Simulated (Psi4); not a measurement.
# SiS (SMILES [Si-]#[S+]): CAM-B3LYP/cc-pVTZ

Aim: the energy change on altering one bond length of SiS at CAM-B3LYP/cc-pVTZ, from 2 runs. 

Program for the calculation: Psi4 1.11.

**The experiment to reproduce.**

From NIST CCCBDB, for the gas: dipole moment 1.73 D.

The results are compared with them further down.

## 1. The system as given

SiS has 2 atoms, charge 0, and is taken as a singlet. As SMILES, `[Si-]#[S+]`. Geometry: the measured bond length.

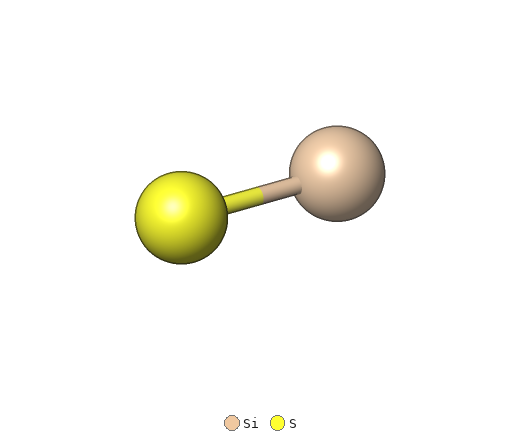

The structure, seen from a chosen angle (silicon light orange, sulfur yellow).

## 2. The energy at CAM-B3LYP/cc-pVTZ

Contents of calc.dat:

```
memory 1600 mb

molecule geom {
  Si     0.000000     0.000000     0.000000
  S      0.000000     0.000000     1.929321
  symmetry c1
}

set globals {
  basis cc-pVTZ
  puream true
  e_convergence 1e-09
  d_convergence 1e-08
  scf_type pk
  dft_radial_points 99
  dft_spherical_points 590
}

e_tot, wfn = energy("cam-b3lyp", return_wfn=True)
```

The run is started by

```
$ psi4 -n 1 calc.dat calc.out
```

calc.out:

```text
[...]
  Running in c1 symmetry.
[...]
  Nuclear repulsion =   61.439073741528752
[...]
  Multiplicity = 1
[...]
  Nalpha       = 15
  Nbeta        = 15
[...]
    Number of basis functions: 68
[...]
   @RKS iter   1:  -687.66663340959053   -4.06570e-01   5.73986e-03 DIIS/ADIIS
[...]
   @RKS iter  10:  -687.73451422899257   -1.37561e-11   5.30891e-09 DIIS
[...]
    Orbital Energies [Eh]
    ---------------------
    Doubly Occupied:
       1A    -88.947778     2A    -66.259218     3A     -8.002415
       4A     -5.963690     5A     -5.963690     6A     -5.962809
       7A     -5.399425     8A     -3.759633     9A     -3.759633
      10A     -3.753277    11A     -0.791222    12A     -0.503487
      13A     -0.346902    14A     -0.346902    15A     -0.341915
[...]
  @RKS Final Energy:  -687.73451422899257
   => Energetics <=
    Nuclear Repulsion Energy =             61.4390737415287518
    One-Electron Energy =               -1073.5354907253404235
    Two-Electron Energy =                 359.9054136089815188
    DFT Exchange-Correlation Energy =     -35.5435108541624984
    Empirical Dispersion Energy =           0.0000000000000000
    VV10 Nonlocal Energy =                  0.0000000000000000
    Total Energy =                       -687.7345142289926798
[...]
 Multipole Moments:
 ------------------------------------------------------------------------------------
     Multipole            Electronic (a.u.)      Nuclear  (a.u.)        Total (a.u.)
 ------------------------------------------------------------------------------------
 L = 1.  Multiply by 2.5417464519 to convert [e a0] to [Debye]
 Dipole X            :         -0.0000000            0.0000000           -0.0000000
 Dipole Y            :          0.0000000            0.0000000            0.0000000
 Dipole Z            :         -0.7531085            0.0013275           -0.7517809
 Magnitude           :                                                    0.7517809
[...]
```

It took 22 s on 1 thread of Intel Xeon Platinum 8259CL at 2.50GHz (Skylake/Cascade Lake), shared host; peak memory 0.67 GiB.

## 3. The distorted shape, same level

Contents of calc.dat:

```
memory 1600 MB

molecule {
  0 1
  Si     0.000000     0.000000    -1.543479
  S      0.000000     0.000000     1.929321
  units angstrom
  symmetry c1
  no_reorient
  no_com
}

set {
  basis                cc-pVTZ
  puream               true
  e_convergence        1e-09
  d_convergence        1e-08
  scf_type             pk
  dft_radial_points    99
  dft_spherical_points 590
}

e_tot, wfn = energy('cam-b3lyp', return_wfn=True)
oeprop(wfn, 'DIPOLE', 'WIBERG_LOWDIN_INDICES', 'MULLIKEN_CHARGES')
print_variables()
```

The run is started by

```
$ psi4 -i calc.dat -o calc.out -n 1
```

calc.out:

```text
[...]
  Running in c1 symmetry.
[...]
  Nuclear repulsion =   34.132600550011517
[...]
  Multiplicity = 1
[...]
  Nalpha       = 15
  Nbeta        = 15
[...]
    Number of basis functions: 68
[...]
   @RKS iter   1:  -686.88710711849376   -2.42534e-01   1.02203e-02 ADIIS/DIIS
[...]
   @RKS iter  18:  -687.47468405767415   -1.93268e-12   1.11614e-09 DIIS
[...]
    Orbital Energies [Eh]
    ---------------------
    Doubly Occupied:
       1A    -88.934670     2A    -66.363771     3A     -7.980875
       4A     -5.952654     5A     -5.937220     6A     -5.937220
       7A     -5.493833     8A     -3.855908     9A     -3.855908
      10A     -3.844574    11A     -0.678157    12A     -0.562540
      13A     -0.276531    14A     -0.261546    15A     -0.261546
[...]
  @RKS Final Energy:  -687.47468405767415
   => Energetics <=
    Nuclear Repulsion Energy =             34.1326005500115173
    One-Electron Energy =               -1018.3179638457615965
    Two-Electron Energy =                 332.0870950131704831
    DFT Exchange-Correlation Energy =     -35.3764157750944861
    Empirical Dispersion Energy =           0.0000000000000000
    VV10 Nonlocal Energy =                  0.0000000000000000
    Total Energy =                       -687.4746840576741533
[...]
 Multipole Moments:
 ------------------------------------------------------------------------------------
     Multipole            Electronic (a.u.)      Nuclear  (a.u.)        Total (a.u.)
 ------------------------------------------------------------------------------------
 L = 1.  Multiply by 2.5417464519 to convert [e a0] to [Debye]
 Dipole X            :         -0.0000000            0.0000000           -0.0000000
 Dipole Y            :         -0.0000000            0.0000000           -0.0000000
 Dipole Z            :        -20.0759630           17.4996765           -2.5762865
 Magnitude           :                                                    2.5762865
[...]
  Mulliken Charges: (a.u.)
   Center  Symbol    Alpha    Beta     Spin     Total
       1    SI     6.81104  6.81104  0.00000  0.37793
       2     S     8.18896  8.18896  0.00000 -0.37793
   Total alpha = 15.00000, Total beta = 15.00000, Total charge =  0.00000
  Wiberg Bond Indices using Orthogonal Lowdin Orbitals:
[...]
```

It took 24 s on 1 thread of Intel Xeon Platinum 8259CL at 2.50GHz (Skylake/Cascade Lake), shared host; peak memory 0.66 GiB.

## 4. What came out

Level: CAM-B3LYP/cc-pVTZ.

| quantity | value |
| --- | --- |
| first shape: total energy | -687.73451 Eh |
| first shape: dipole moment | 1.91 D |
| first shape: HOMO energy | -9.30 eV |
| first shape: LUMO energy | -1.21 eV |
| first shape: HOMO–LUMO gap | 8.09 eV |
| distorted shape: total energy | -687.47468 Eh |
| distorted shape: dipole moment | 6.55 D |
| distorted shape: HOMO energy | -7.12 eV |
| distorted shape: LUMO energy | -3.58 eV |
| distorted shape: HOMO–LUMO gap | 3.54 eV |
| energy change with the Si1–S2 bond stretched from 1.929 to 3.473 Å | 7.070 eV |

One bond (distorted shape) is far stretched, which a spin-restricted single reference describes badly; a broken-symmetry solution may lie lower. With the Si1–S2 bond stretched from 1.929 to 3.473 Å the energy rises by 7.07 eV (163 kcal/mol). The first shape isn't relaxed at this level, so the change isn't measured from a minimum. A restricted reference can't describe the breaking bond well at this length. Experiment gives 1.73 D for the dipole moment (NIST CCCBDB), so the computed value is 0.18 D (10 %) too high.
